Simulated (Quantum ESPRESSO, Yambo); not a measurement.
# Excitons of BeTe (F-43m): kernels and approximations, part 2 of 3

Wanted: excitons and ε₂ of BeTe (F-43m).

Quantum ESPRESSO 7.5 and Yambo 5.3.0; PBE and many-body steps on it, plane waves. Known limits of the many-body steps: not at the basis limit; coarse k mesh; bindings not settled in the k mesh.

So far. Step 4 (Screening and self-energy, 4×4×4 mesh, 152 bands …): The gap on the mesh goes from 1.57 eV to 2.24 eV, a correction of +0.68 eV. Step 5 (Excitons): The lowest state lies at 3.902 eV, 0.312 eV under the direct gap.

The database entry behind the starting cell differs from later determinations by our own check (an axis about 1.5 % short against later determinations), so it need not match the best structure at ambient conditions.

## Step 6: Levels from G0W0

This step: Bethe-Salpeter equation on PBE with G0W0 levels with spin-orbit coupling, plane waves, norm-conserving pseudopotentials.

bse4.in

```
optics
bss
bse
em1s
dipoles
rim_cut
RandQpts= 1000000
RandGvec= 1 RL
Chimod= "HARTREE"
BSKmod= "SEX"
BSEmod= "resonant"
BSSmod= "d"
BSENGexx= 30 Ry
BSENGBlk= 6 Ry
% BSEQptR
 1 | 1 |
%
% BSEBands
 23 | 34 |
%
% BEnRange
 0 | 8 | eV
%
% BDmRange
 0.1 | 0.1 | eV
%
BEnSteps= 161
% BLongDir
 1 | 0 | 0 |
%
% BndsRnXs
 1 | 86 |
%
NGsBlkXs= 6 Ry
% LongDrXs
 1 | 1 | 1 |
%
KfnQPdb= "E < ./gw1/ndb.QP"
WRbsWF
```

The run is started by

```
$ OMP_NUM_THREADS=1 mpirun -n 4 yambo -F bse4.in -J bse4,bse3_W -C bse4 > bse4.log
```

The log of the run:

```text
 Yambo, version 5.3.0

 [02] CORE Variables Setup
 =========================

  [... cell, symmetries and grids as in the set-up ...]

  [02.05] Energies & Occupations
  ==============================

  [X] === General ===
  [X] Electronic Temperature                        :  0.000000  0.000000 [eV K]
  [X] Bosonic    Temperature                        :  0.000000  0.000000 [eV K]
  [X] Finite Temperature mode                       : no
  [X] El. density                                   :  0.65870E+24 [cm-3]
  [X] Fermi Level                                   :  9.731280 [eV]

  [X] === Gaps and Widths ===
  [X] Conduction Band Min                           :  1.565485 [eV]
  [X] Valence Band Max                              :  0.000000 [eV]
  [X] Filled Bands                                  :  28
  [X] Empty Bands                                   :   29  152
  [X] Direct Gap                                    :  3.258947 [eV]
  [X] Direct Gap localized at k                     :  1
  [X] Indirect Gap                                  :  1.565485 [eV]
  [X] Indirect Gap between kpts                     :   1   7
  [X] Last valence band width                       :  3.670239 [eV]
  [X] 1st conduction band width                     :  3.422578 [eV]

 [03] Transferred momenta grid and indexing
 ==========================================

 IBZ Q-points                                      :   8
 BZ  Q-points                                      :   64

 K/Q-points units:
 rlu = crystal or reduced units; cc = cartesian coordinates; iku = interal k-units

 Q [1]          [rlu]:  0.000000  0.000000  0.000000
 Q [2]          [rlu]: -0.61447E-17 -0.61447E-17  0.25000
 Q [3]          [rlu]:  0.12289E-16  0.12289E-16 -0.50000
[...]
[K+QP] === Gaps and Widths ===
  [K+QP] Conduction Band Min                        :  2.241557 [eV]
  [K+QP] Valence Band Max                           : -0.927001E-5 [eV]
  [K+QP] Filled Bands                               :  28
  [K+QP] Empty Bands                                :   29  152
  [K+QP] Direct Gap                                 :  4.214331 [eV]
  [K+QP] Direct Gap localized at k                  :  1
  [K+QP] Indirect Gap                               :  2.241567 [eV]
  [K+QP] Indirect Gap between kpts                  :   1   7
  [K+QP] Last valence band width                    :  3.950318 [eV]
  [K+QP] 1st conduction band width                  :  3.535724 [eV]

  [coarse-grid] Minimum Bare Gap        [ev]:  1.565485
  [coarse-grid] Minimum Gap Correction  [ev]:  0.676082

  Eqp @ K [1]
  -159.1631 -159.1631 -115.9816 -115.9816 -106.2746 -106.2746 -106.2746 -106.2746
  -100.5508 -100.5508  -37.4604  -37.4604  -37.4604  -37.4604  -36.0049  -36.0049
  -35.99513 -35.99513 -35.99513 -35.99513 -12.92045 -12.92045  -0.95511  -0.95511
[...]
Eqp @ K [2]
[...]
Eqp @ K [3]
[...]
Eqp @ K [4]
[...]
Eqp @ K [5]
[...]
[... 2 further k-points ...]
  Eqp @ K [8]
[...]
14.09548  14.09596  14.96465  15.30863  18.18831  18.19046  18.35035  18.43170
   18.77432  18.77491  19.33788  19.36590  20.70117  20.77413  21.86744  21.98663

 [06] Dipoles
 ============

  [06.01] Setup: observables and procedures
  =========================================

  [WARNING] [r,Vnl^pseudo] included in position and velocity dipoles.

  [WARNING] In case H contains other non local terms, these are neglected

 [07] Static Dielectric Matrix
 =============================

    [08.01.05.02] Main kernel loop
    ==============================

    [08.01.05.03] Wave-Function Phases
    ==================================

    [BSE] WF phases found       :  38.54167 [o/o]

   [08.01.06] BSE solver(s) @q1
   ============================

   [08.01.07] Diago Solver @q1
   ===========================

 [11] Game Over & Game summary
```

Numbers from this step:

| Item | Value |
| --- | --- |
| transitions in the window | 2304 |
| direct gap of the transition levels | 4.214 eV |
| lowest state | 3.908 eV |
| first strong exciton (over a fiftieth of the strongest listed) | 3.912 eV |
| binding of the lowest state below the direct gap | 0.3064 eV |
| Coulomb term of one mesh cell | 0.3141 eV |

The binding is 0.98 times the screened Coulomb term of one mesh cell (0.31 eV), so it is not shown settled.

The lowest state lies at 3.908 eV, 0.306 eV under the direct gap.

## Step 7: Beyond Tamm-Dancoff

This step: Bethe-Salpeter equation on PBE with a scissors shift with spin-orbit coupling, plane waves, norm-conserving pseudopotentials.

bse5.in, as its differences from bse4.in of step 6:

```diff
@@ -10,3 +10,3 @@
 BSKmod= "SEX"
-BSEmod= "resonant"
+BSEmod= "coupling"
 BSSmod= "d"
@@ -18,3 +18,3 @@
 % BSEBands
- 23 | 34 |
+ 25 | 34 |
 %
@@ -37,3 +37,5 @@
 %
-KfnQPdb= "E < ./gw1/ndb.QP"
+% KfnQP_E
+ 0.955 | 1.0 | 1.0 |
+%
 WRbsWF
```

The run is started by

```
$ OMP_NUM_THREADS=1 mpirun -n 4 yambo -F bse5.in -J bse5,bse3_W -C bse5 > bse5.log
```

The log of the run:

```text
 Yambo, version 5.3.0

 [02] CORE Variables Setup
 =========================

  [... cell, symmetries and grids as in the set-up ...]

  [02.05] Energies & Occupations
  ==============================

  [X] === General ===
  [X] Electronic Temperature                        :  0.000000  0.000000 [eV K]
  [X] Bosonic    Temperature                        :  0.000000  0.000000 [eV K]
  [X] Finite Temperature mode                       : no
  [X] El. density                                   :  0.65870E+24 [cm-3]
  [X] Fermi Level                                   :  9.731280 [eV]

  [X] === Gaps and Widths ===
  [X] Conduction Band Min                           :  1.565485 [eV]
  [X] Valence Band Max                              :  0.000000 [eV]
  [X] Filled Bands                                  :  28
  [X] Empty Bands                                   :   29  152
  [X] Direct Gap                                    :  3.258947 [eV]
  [X] Direct Gap localized at k                     :  1
  [X] Indirect Gap                                  :  1.565485 [eV]
  [X] Indirect Gap between kpts                     :   1   7
  [X] Last valence band width                       :  3.670239 [eV]
  [X] 1st conduction band width                     :  3.422578 [eV]

 [03] Transferred momenta grid and indexing
 ==========================================

 IBZ Q-points                                      :   8
 BZ  Q-points                                      :   64

 K/Q-points units:
 rlu = crystal or reduced units; cc = cartesian coordinates; iku = interal k-units

 Q [1]          [rlu]:  0.000000  0.000000  0.000000
 Q [2]          [rlu]: -0.61447E-17 -0.61447E-17  0.25000
 Q [3]          [rlu]:  0.12289E-16  0.12289E-16 -0.50000
[...]
[K+QP] Valence Band Max                           :  0.000000 [eV]
  [K+QP] Filled Bands                               :  28
  [K+QP] Empty Bands                                :   29  152
  [K+QP] Direct Gap                                 :  4.213947 [eV]
  [K+QP] Direct Gap localized at k                  :  1
  [K+QP] Indirect Gap                               :  2.520485 [eV]
  [K+QP] Indirect Gap between kpts                  :   1   7
  [K+QP] Last valence band width                    :  3.670239 [eV]
  [K+QP] 1st conduction band width                  :  3.422578 [eV]

  [coarse-grid] Minimum Bare Gap        [ev]:  1.565485
  [coarse-grid] Minimum Gap Correction  [ev]:  0.955000

  Eqp @ K [1]
  -159.1629 -159.1629 -115.9813 -115.9813 -106.2744 -106.2744 -106.2744 -106.2744
  -100.5506 -100.5506  -37.4602  -37.4602  -37.4602  -37.4601  -36.0046  -36.0046
  -35.99490 -35.99490 -35.99490 -35.99490 -12.92022 -12.92022  -0.95488  -0.95488
[...]
Eqp @ K [2]
[...]
Eqp @ K [3]
[...]
Eqp @ K [4]
[...]
Eqp @ K [5]
[...]
[... 2 further k-points ...]
  Eqp @ K [8]
[...]
14.00247  14.00294  14.87164  15.21561  18.09530  18.09745  18.25734  18.33869
   18.68130  18.68190  19.24486  19.27288  20.60816  20.68112  21.77442  21.89362

 [06] Dipoles
 ============

  [06.01] Setup: observables and procedures
  =========================================

  [WARNING] [r,Vnl^pseudo] included in position and velocity dipoles.

  [WARNING] In case H contains other non local terms, these are neglected

 [07] Static Dielectric Matrix
 =============================

    [08.01.05.02] Main kernel loop
    ==============================

    [08.01.05.03] Wave-Function Phases
    ==================================

    [BSE] WF phases found       :  39.01042 [o/o]

   [08.01.06] BSE solver(s) @q1
   ============================

   [08.01.07] Diago Solver @q1
   ===========================

   [WARNING] Parallel non-herm diag not yet implemented. Switching to LK

 [11] Game Over & Game summary
```

This step gave:

- transitions in the window: 1536
- direct gap of the transition levels: 4.214 eV
- lowest state: 3.909 eV
- first strong exciton (over a fiftieth of the strongest listed): 3.912 eV
- binding of the lowest state below the direct gap: 0.3053 eV
- Coulomb term of one mesh cell: 0.3141 eV

The binding is 0.97 times the screened Coulomb term of one mesh cell (0.31 eV), so it is not shown settled.

The lowest state lies at 3.909 eV, 0.305 eV under the direct gap.

The ε₂ has structure finer than the step of the table below, so its rows give means over 0.5 eV, whole bins alone (the curve runs from 0 to 8 eV). Peaks (eV: height): BSE 4.00: 16.1, 4.50: 38.1, 4.75: 35.5, 5.00: 37.4, 5.60: 39.3, 6.25: 10.7; no electron-hole interaction 6.00: 78.3.

Field along x; broadening 0.1 eV; transition window only. Limits: finite bands, cutoff and mesh; coarse k mesh; exciton not shown settled in the k mesh. ε₂ against photon energy; means over each step:

```tsv
photon energy (eV)	BSE	no electron-hole interaction
0.5	0.0321	0.0226
1.0	0.0688	0.0476
1.5	0.117	0.0782
2.0	0.188	0.120
2.5	0.311	0.183
3.0	0.584	0.295
3.5	1.77	0.569
4.0	10.2	3.31
4.5	25.5	5.39
5.0	30.9	17.9
5.5	26.8	20.7
6.0	8.38	44.7
6.5	5.36	14.6
7.0	3.66	8.03
7.5	1.45	3.36
```

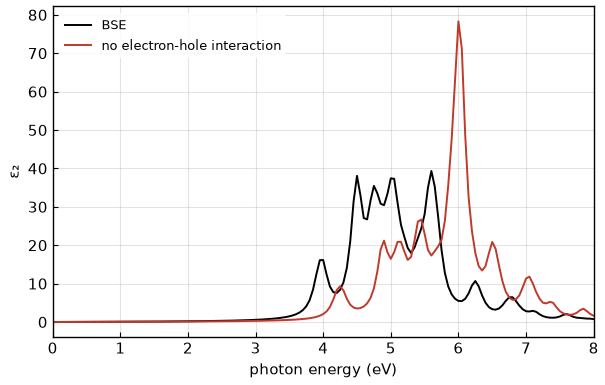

ε₂, plotted against photon energy.

## Step 8: Finite momentum (q 2)

bse6.in

```
optics
bss
bse
em1s
dipoles
rim_cut
RandQpts= 1000000
RandGvec= 1 RL
Chimod= "HARTREE"
BSKmod= "SEX"
BSEmod= "resonant"
BSSmod= "d"
BSENGexx= 30 Ry
BSENGBlk= 6 Ry
% BSEQptR
 2 | 2 |
%
% BSEBands
 25 | 34 |
%
% BEnRange
 0 | 7 | eV
%
% BDmRange
 0.1 | 0.1 | eV
%
BEnSteps= 141
% BLongDir
 1 | 0 | 0 |
%
% BndsRnXs
 1 | 86 |
%
NGsBlkXs= 6 Ry
% LongDrXs
 1 | 1 | 1 |
%
% KfnQP_E
 0.955 | 1.0 | 1.0 |
%
WRbsWF
```

The run is started by

```
$ OMP_NUM_THREADS=1 mpirun -n 4 yambo -F bse6.in -J bse6,bse3_W -C bse6 > bse6.log
```

The log of the run:

```text
 Yambo, version 5.3.0

 [02] CORE Variables Setup
 =========================

  [... cell, symmetries and grids as in the set-up ...]

  [02.05] Energies & Occupations
  ==============================

  [X] === General ===
  [X] Electronic Temperature                        :  0.000000  0.000000 [eV K]
  [X] Bosonic    Temperature                        :  0.000000  0.000000 [eV K]
  [X] Finite Temperature mode                       : no
  [X] El. density                                   :  0.65870E+24 [cm-3]
[...]
18.68130  18.68190  19.24486  19.27288  20.60816  20.68112  21.77442  21.89362

 [06] Dipoles
 ============

  [06.01] Setup: observables and procedures
  =========================================

  [WARNING] [r,Vnl^pseudo] included in position and velocity dipoles.

  [WARNING] In case H contains other non local terms, these are neglected

 [07] Static Dielectric Matrix
 =============================

    [08.01.05.02] Main kernel loop
    ==============================

   [08.01.06] BSE solver(s) @q2
   ============================

   [08.01.07] Diago Solver @q2
   ===========================

 [11] Game Over & Game summary
```

Numbers from this step:

| Quantity | Value |
| --- | --- |
| transitions in the window | 1536 |
| lowest state | 3.650 eV |
| first strong exciton (over a fiftieth of the strongest listed) | 3.679 eV |

The lowest state lies at 3.650 eV.

## Step 9: Finite momentum (q 3)

bse7.in, as its differences from bse6.in of step 8:

```diff
@@ -15,3 +15,3 @@
 % BSEQptR
- 2 | 2 |
+ 3 | 3 |
 %
```

The run is started by

```
$ OMP_NUM_THREADS=1 mpirun -n 4 yambo -F bse7.in -J bse7,bse3_W -C bse7 > bse7.log
```

The log of the run:

```text
 Yambo, version 5.3.0

 [02] CORE Variables Setup
 =========================

  [... cell, symmetries and grids as in the set-up ...]

  [02.05] Energies & Occupations
  ==============================

  [X] === General ===
  [X] Electronic Temperature                        :  0.000000  0.000000 [eV K]
  [X] Bosonic    Temperature                        :  0.000000  0.000000 [eV K]
  [X] Finite Temperature mode                       : no
  [X] El. density                                   :  0.65870E+24 [cm-3]
[...]
18.68130  18.68190  19.24486  19.27288  20.60816  20.68112  21.77442  21.89362

 [06] Dipoles
 ============

  [06.01] Setup: observables and procedures
  =========================================

  [WARNING] [r,Vnl^pseudo] included in position and velocity dipoles.

  [WARNING] In case H contains other non local terms, these are neglected

 [07] Static Dielectric Matrix
 =============================

    [08.01.05.02] Main kernel loop
    ==============================

   [08.01.06] BSE solver(s) @q3
   ============================

   [08.01.07] Diago Solver @q3
   ===========================

 [11] Game Over & Game summary
```

This step gave:

```
transitions in the window                                      : 1536
lowest state                                                   : 3.478 eV
first strong exciton (over a fiftieth of the strongest listed) : 3.481 eV
```

The lowest state lies at 3.478 eV.

The ε₂ has structure finer than the step of the table below, so its rows give means over 0.25 eV, whole bins alone (the curve runs from 0 to 7 eV). Peaks (eV: height): BSE 5.750: 0.981, 6.150: 0.532, 6.750: 0.685; no electron-hole interaction 6.000: 0.946, 6.400: 0.450.

Longitudinal response along q; broadening 0.1 eV; transition window only; momentum transfer q number 3. Limits: finite bands, cutoff and mesh; coarse k mesh; exciton not shown settled in the k mesh. Table of ε₂ by photon energy; means over each step:

```tsv
photon energy (eV)	BSE	no electron-hole interaction
0.25	0.00368	0.00344
0.50	0.00396	0.00369
0.75	0.00429	0.00397
1.00	0.00466	0.00429
1.25	0.00510	0.00465
1.50	0.00562	0.00507
1.75	0.00625	0.00556
2.00	0.00703	0.00615
2.25	0.00806	0.00687
2.50	0.00950	0.00779
2.75	0.0118	0.00903
3.00	0.0162	0.0108
3.25	0.0321	0.0141
3.50	0.109	0.0229
3.75	0.0901	0.0715
4.00	0.150	0.0806
4.25	0.132	0.126
4.50	0.177	0.155
4.75	0.142	0.133
5.00	0.111	0.157
5.25	0.203	0.109
5.50	0.290	0.218
5.75	0.778	0.247
6.00	0.399	0.700
6.25	0.419	0.347
6.50	0.361	0.334
6.75	0.603	0.320
```

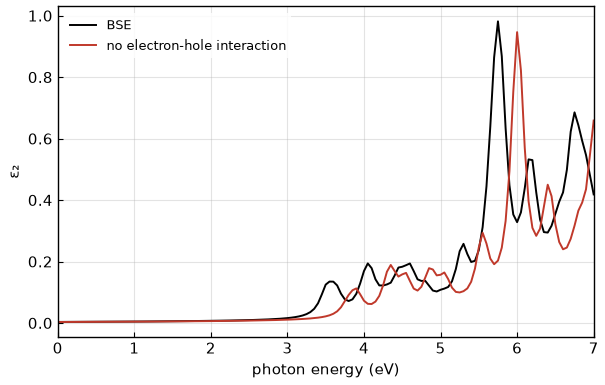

ε₂, plotted against photon energy.

## Step 10: RPA with local fields (no direct term)

bse8.in

```
optics
bss
bse
em1s
dipoles
rim_cut
RandQpts= 1000000
RandGvec= 1 RL
Chimod= "HARTREE"
BSKmod= "HARTREE"
BSEmod= "resonant"
BSSmod= "h"
BSENGexx= 30 Ry
BSENGBlk= 6 Ry
% BSEQptR
 1 | 1 |
%
% BSEBands
 23 | 36 |
%
% BEnRange
 0 | 9 | eV
%
% BDmRange
 0.1 | 0.1 | eV
%
BEnSteps= 181
% BLongDir
 1 | 0 | 0 |
%
% BndsRnXs
 1 | 86 |
%
NGsBlkXs= 6 Ry
% LongDrXs
 1 | 1 | 1 |
%
% KfnQP_E
 0.955 | 1.0 | 1.0 |
%
BSHayTrs= -0.02
```

The run is started by

```
$ OMP_NUM_THREADS=1 mpirun -n 4 yambo -F bse8.in -J bse8,bse3_W -C bse8 > bse8.log
```

The log of the run:

```text
 Yambo, version 5.3.0

 [02] CORE Variables Setup
 =========================

  [... cell, symmetries and grids as in the set-up ...]

  [02.05] Energies & Occupations
  ==============================

  [X] === General ===
  [X] Electronic Temperature                        :  0.000000  0.000000 [eV K]
  [X] Bosonic    Temperature                        :  0.000000  0.000000 [eV K]
  [X] Finite Temperature mode                       : no
  [X] El. density                                   :  0.65870E+24 [cm-3]
[...]
=========================

  [08.03] Haydock Solver in the optics basis @q1 using the hermitian scheme
  =========================================================================

  Accuracy (requested)      : -0.020000 [o/o]

  [WARNING] [EPS_extend] Possible inaccuracy in the EPS prolungation

  [WARNING] [EPS_extend] Possible inaccuracy in the EPS prolungation

  [WARNING] [EPS_extend] Possible inaccuracy in the EPS prolungation

  [WARNING] [EPS_extend] Possible inaccuracy in the EPS prolungation

  [WARNING] [EPS_extend] Possible inaccuracy in the EPS prolungation

  [WARNING] [EPS_extend] Possible inaccuracy in the EPS prolungation
  Iterations                :   68

 [11] Game Over & Game summary
```

This step gave:

| Item | Value |
| --- | --- |
| transitions in the window | 3072 |
| direct gap of the transition levels | 4.214 eV |

(Continued in part 3 of 3.)

[Paths, hosts, dates, memory and timing lines, banners, echoed tables and standing remarks are left out of the program output.]

[Logs are printed without paths, hosts, clocks, repeated set-up lines and the standing remarks that a program may print on its own settings, such as how far it seeks lower states.]

[Runs of the session that timed out or met a known fault of the program may be left out.]

[Hosts, paths, dates, database ids (printed as entryN), source tags and the programs' standing remarks are cut or masked in the printed files.]
